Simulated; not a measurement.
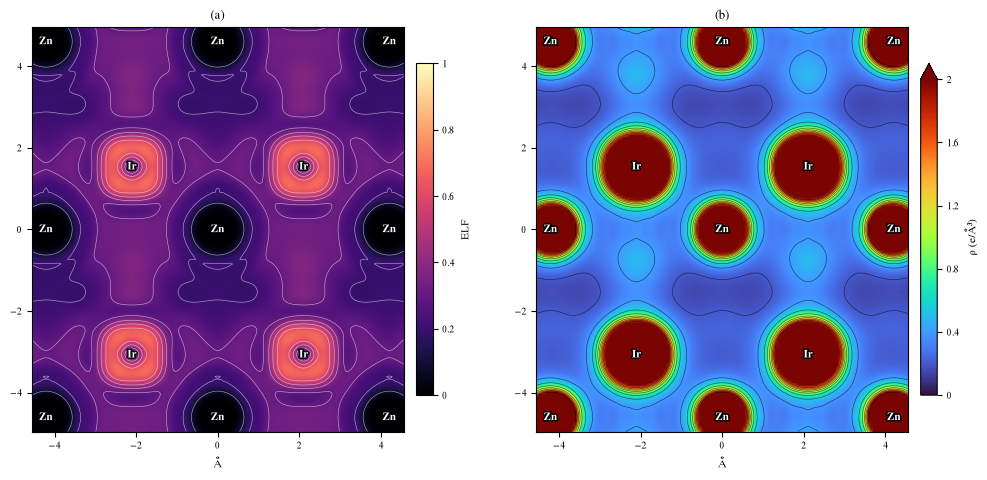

*ZnIr. (a) electron localisation function; (b) valence pseudo-density on the (110) plane of the conventional cell.*

Space group P-6m2; a structure from a database of computed crystals, not necessarily the ambient phase; computed pressure about 11 GPa in this cell; computed without spin polarisation.

Level of theory: DFT LDA, scalar-relativistic, plane waves, PAW.

Core electrons are frozen (PAW), and the valence fields are smoothed inside the atomic spheres.

**Interpret the plot.**

- The section cuts through Zn and Ir sites.
- Zn–Ir (2.60 Å): ρ is about 0.4 e/Å³ halfway; the ELF is about 0.30 at the midpoint.
- Between the atoms the lowest density in this plane is 0.15 e/Å³.
- The features right at Ir lie inside the PAW spheres, where the map follows smoothed inner orbitals and isn't to be read closely.

Cost: a run of the LDA single point behind this (2 atoms in its input) needed 20 s on one thread of Arm Neoverse V1, with a peak memory of 0.43 GiB. The host was shared with other jobs. The program was a development build.
